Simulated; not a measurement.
**CH4 (triplet): one geometry, many settings at distance H1–H2 along a hydrogen transfer = 0.912 Å**

Aim: run CH4 (triplet) at one geometry under a spread of methods and options, and see what each costs and gives.

Program: an electronic-structure code, Gaussian basis. Level of theory: the settings change from run to run. These are calculated values, not measurements.

5 further runs of the same task are left out: 5 that didn't finish.

### 1 What is computed

The geometry derives from fragments relaxed apart (PBE0/def2-TZVP) and kept rigid, so it is no stationary point. A hydrogen atom is moved between rigid fragments.

5 atoms, charge 0, spin multiplicity 3.

Atoms are counted from 1 here; the program's logs count them from 0.

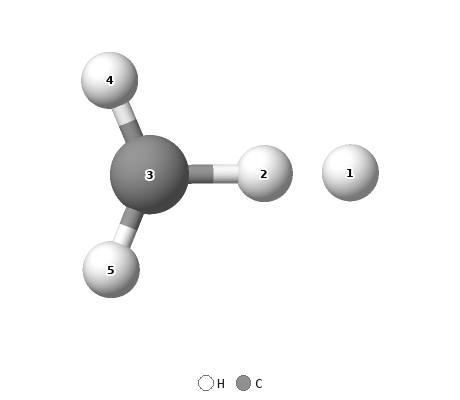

The structure; hydrogen white, carbon grey; atoms are numbered from 1 in the order of the file.

### 2 CCSD(T) on UHF/6-31G

Input file in.yaml:

```yaml
crystal:
  periodic: [false, false, false]
  atoms:
    - {symbol: H, position_ang: [-1.969980, 0.000000, 0.000000]}
    - {symbol: H, position_ang: [-1.057980, 0.000000, 0.000000]}
    - {symbol: C, position_ang: [0.158020, 0.000000, 0.000000]}
    - {symbol: H, position_ang: [0.572488, 0.000000, 0.996161]}
    - {symbol: H, position_ang: [0.572488, 0.000000, -0.996161]}
basis:
  gaussian: {orbitals: 6-31G, point_charges: [{charge: -0.50, position_ang: [3.384, 0.217, -0.676]}]}
magnetization: {spin_polarized: true, initial_magnetization: 2}
correlation: {method: ccsd_t, electrons: all}
output: {forces: true}
```

Command:

```sh
$ dft run in.yaml --threads 1 --pin off --events-out ev --progress --plain --max-ram 2393MiB
```

Output, shortened:

```text
Functional definition: HF
  name "HF"
  cite "Fock, Z. Phys. 61, 126 (1930) doi:10.1007/BF01340294"
  parent pbe
[...]
255 factors; integrals over basis functions are off by at most 6.0e-4 eV
[...]
mean field -1088.69637252 eV, -40.0088537453 hartree, gradient 3.2e-6 eV, S^2 2.041057; 1 other end points of the search recorded, 0 dependent functions left out
reference -1088.69637252 eV, -40.0088537453 hartree; 6, 4 occupied and 11, 13 virtual orbitals, 255 factors
second order -2.14027696 eV of doubles, -0.00000000 eV of singles
cycle   1  -2.51390722 eV  change   -3.7e-1 eV  update   4.5e-2
[...]
cycle  10  -2.72008100 eV  change   -3.3e-7 eV  update   1.6e-6
perturbative correction -0.03350715 eV, -0.0012313650 hartree
[...]
Total energy: -1091.44996067 eV, -40.1100462433 hartree
Atom 0 at    -1.969980     0.000000     0.000000 Å, force    -1.727864     0.000987     0.000144 eV/Å
Atom 1 at    -1.057980     0.000000     0.000000 Å, force     0.672217    -0.001745     0.017026 eV/Å
Atom 2 at     0.158020     0.000000     0.000000 Å, force    -0.438509    -0.014939    -0.037789 eV/Å
Atom 3 at     0.572488     0.000000     0.996161 Å, force     0.738438     0.008038     0.052235 eV/Å
Atom 4 at     0.572488     0.000000    -0.996161 Å, force     0.799073     0.013328    -0.024988 eV/Å
Dipole moment:     0.229017     0.001913    -0.018276 e Å
```

Run time: 0.39 s. Hardware: 1 thread of Arm Neoverse V1, shared host.

From the report: ⟨S²⟩ of the determinant 2.041 (pure triplet: 2.00); correlation -2.7536 eV; T1 0.010; largest double amplitude 0.06.

### 3 CASSCF(4,3)/6-31G

Input file in.yaml:

```yaml
crystal:
  periodic: [false, false, false]
  atoms:
    - {symbol: H, position_ang: [-1.969980, 0.000000, 0.000000]}
    - {symbol: H, position_ang: [-1.057980, 0.000000, 0.000000]}
    - {symbol: C, position_ang: [0.158020, 0.000000, 0.000000]}
    - {symbol: H, position_ang: [0.572488, 0.000000, 0.996161]}
    - {symbol: H, position_ang: [0.572488, 0.000000, -0.996161]}
basis:
  gaussian: {orbitals: 6-31G}
magnetization: {spin_polarized: false, initial_magnetization: 2}
hamiltonian: {pseudopotentials: {relativity: scalar}}
correlation: {active_space: {window: {electrons: 4, orbitals: 3}}}
```

Launched as before.

Output:

```text
Functional definition: HF
  name "HF"
  cite "Fock, Z. Phys. 61, 126 (1930) doi:10.1007/BF01340294"
  parent pbe
  exchange = exact_x
  correlation = 0
255 factors; integrals over basis functions are off by at most 6.0e-4 eV
mean field evaluation 1: about -1088.1458 eV, gradient 1.0e1 eV
mean field evaluation 2: about -1088.1444 eV, gradient 1.0e1 eV
mean field evaluation 4: about -1088.6421 eV, gradient 1.1e0 eV
mean field evaluation 8: about -1088.6530 eV, gradient 5.4e-3 eV
mean field -1088.65304039 eV, -40.0072613189 hartree, gradient 6.7e-6 eV, S^2 2.000000; 0 other end points of the search recorded, 0 dependent functions left out
reference -1088.65304039 eV, -40.0072613189 hartree; 6, 4 occupied and 11, 13 virtual orbitals, 255 factors
state -1088.65304039 eV, -40.0072613189 hartree
Total energy: -1088.65304039 eV, -40.0072613189 hartree
Relativity: scalar
```

Wall time 0.09 s (1 thread of Arm Neoverse V1, shared host).

From the report: 9 determinants; active occupations 2.00, 1.00, 1.00. With so small a space the active step adds no correlation: the energy is the mean field's.

### 4 MRCISD+Q(relaxed)(2,3)/6-31G

in.yaml: that of step 3 with these lines changed.

```diff
@@ -11,3 +11,2 @@
 magnetization: {spin_polarized: false, initial_magnetization: 2}
-hamiltonian: {pseudopotentials: {relativity: scalar}}
-correlation: {active_space: {window: {electrons: 4, orbitals: 3}}}
+correlation: {method: fic_mrcisd_q_relaxed, electrons: valence, active_space: {window: {electrons: 2, orbitals: 3}}}
```

The command is unchanged.

Output, shortened:

```text
Functional definition: HF
  name "HF"
  cite "Fock, Z. Phys. 61, 126 (1930) doi:10.1007/BF01340294"
  parent pbe
[...]
255 factors; integrals over basis functions are off by at most 6.0e-4 eV
[...]
mean field -1088.26787716 eV, -39.9931068313 hartree, gradient 6.7e-6 eV, S^2 2.000000; 0 other end points of the search recorded, 0 dependent functions left out
reference -1088.26787716 eV, -39.9931068313 hartree; 6, 4 occupied and 11, 13 virtual orbitals, 255 factors
state -1088.26787716 eV, -39.9931068313 hartree
contracted CI cycle   1: correlation 0.00000000 eV, 0.0000000000 hartree, residual 1.33e1 eV
contracted CI cycle   2: correlation -2.82702719 eV, -0.1038913329 hartree, residual 2.19e0 eV
contracted CI cycle   3: correlation -2.92429572 eV, -0.1074658857 hartree, residual 4.88e-1 eV
contracted CI cycle   4: correlation -2.92954403 eV, -0.1076587575 hartree, residual 1.08e-1 eV
contracted CI cycle   5: correlation -2.92981682 eV, -0.1076687821 hartree, residual 3.20e-2 eV
contracted CI cycle   6: correlation -2.92984191 eV, -0.1076697042 hartree, residual 9.60e-3 eV
contracted CI cycle   7: correlation -2.92984436 eV, -0.1076697943 hartree, residual 3.09e-3 eV
contracted CI cycle   8: correlation -2.92984462 eV, -0.1076698037 hartree, residual 1.02e-3 eV
state -1088.26787716 eV, -39.9931068313 hartree; corrected -1091.36683912 eV, -40.1069915826 hartree
WARN: 1 active orbitals are nearly empty or full. The corrections depend on them more than the energy does, and are more stable in an active space without them
Total energy: -1091.36683912 eV, -40.1069915826 hartree
```

Run time: 0.42 s. Hardware: 1 thread of Arm Neoverse V1, shared host.

From the report: 4 determinants; active occupations 1.00, 1.00, 0.00. The report marks this result as in doubt.

### 5 BCCD(T)/6-31++G**

in.yaml: that of step 4 with these lines changed.

```diff
@@ -9,4 +9,6 @@
 basis:
-  gaussian: {orbitals: 6-31G}
-magnetization: {spin_polarized: false, initial_magnetization: 2}
-correlation: {method: fic_mrcisd_q_relaxed, electrons: valence, active_space: {window: {electrons: 2, orbitals: 3}}}
+  gaussian: {orbitals: "6-31++G**"}
+magnetization: {spin_polarized: true, initial_magnetization: 2}
+hamiltonian: {xc: {name: B3LYP}}
+correlation: {method: bccd_t, electrons: all, diis_vectors: 1}
+output: {forces: true}
```

Same command.

Output, shortened:

```text
Functional definition: B3LYP
  name "B3LYP"
  cite "Stephens, Devlin, Chabalowski & Frisch, J. Phys. Chem. 98, 11623 (1994) doi:10.1021/j100096a001"
  cite "Becke, Phys. Rev. A 38, 3098 (1988) doi:10.1103/PhysRevA.38.3098"
  cite "Lee, Yang & Parr, Phys. Rev. B 37, 785 (1988) doi:10.1103/PhysRevB.37.785"
  cite "Vosko, Wilk & Nusair, Can. J. Phys. 58, 1200 (1980) doi:10.1139/p80-159"
[...]
399 factors; integrals over basis functions are off by at most 1.4e-3 eV
[...]
mean field -1097.45015437 eV, -40.3305492948 hartree, gradient 1.4e-6 eV, S^2 2.009272; 0 other end points of the search recorded, 0 dependent functions left out
reference -1088.95496818 eV, -40.0183569603 hartree; 6, 4 occupied and 37, 39 virtual orbitals, 399 factors
second order -4.02105786 eV of doubles, -0.16344686 eV of singles
cycle   1  -4.54913300 eV  change   -3.7e-1 eV  update   4.1e-2
[...]
cycle  12  -4.70321542 eV  change   -5.2e-6 eV  update   4.1e-6
perturbative correction -0.09429125 eV, -0.0034651394 hartree
[...]
Total energy: -1093.75247484 eV, -40.1946620784 hartree
Atom 0 at    -1.969980     0.000000     0.000000 Å, force    -1.433673    -0.000000    -0.000000 eV/Å
Atom 1 at    -1.057980     0.000000     0.000000 Å, force     0.851702     0.000000     0.000000 eV/Å
Atom 2 at     0.158020     0.000000     0.000000 Å, force    -0.472426     0.000000    -0.000000 eV/Å
Atom 3 at     0.572488     0.000000     0.996161 Å, force     0.527198     0.000000    -0.261531 eV/Å
Atom 4 at     0.572488     0.000000    -0.996161 Å, force     0.527198    -0.000000     0.261532 eV/Å
Dipole moment:     0.145715    -0.000000    -0.000000 e Å
```

It took 5 s on 1 thread of Arm Neoverse V1, shared host.

From the report: ⟨S²⟩ of the determinant 2.009 (pure triplet: 2.00); correlation -4.7975 eV; largest double amplitude 0.03.

### 6 The runs in one table

 † marks a result that the program doubts.

```tsv
level	correlated	functions	energy (eV)	time
CCSD(T) on UHF/6-31G (beside a point charge)	all	17	-1091.4500	0.39 s
CASSCF(4,3)/6-31G (relativity set)		17	-1088.6530	0.09 s
MRCISD+Q(relaxed)(2,3)/6-31G †	valence	17	-1091.3668	0.42 s
BCCD(T)/6-31++G** (on B3LYP orbitals)	all	43	-1093.7525	5 s
```

### 7 Summary of results

| quantity | value |
| --- | --- |
| runs | 4 |
| quickest | CASSCF(4,3)/6-31G (relativity set), 0.09 s |
| slowest | BCCD(T)/6-31++G** (on B3LYP orbitals), 5 s |

In words: Total energies in different bases, with other cores or another treatment of relativity can't be set against each other. BCCD(T)/6-31++G** (on B3LYP orbitals) took 55 times as long as CASSCF(4,3)/6-31G (relativity set); the jobs differ in more than the method.
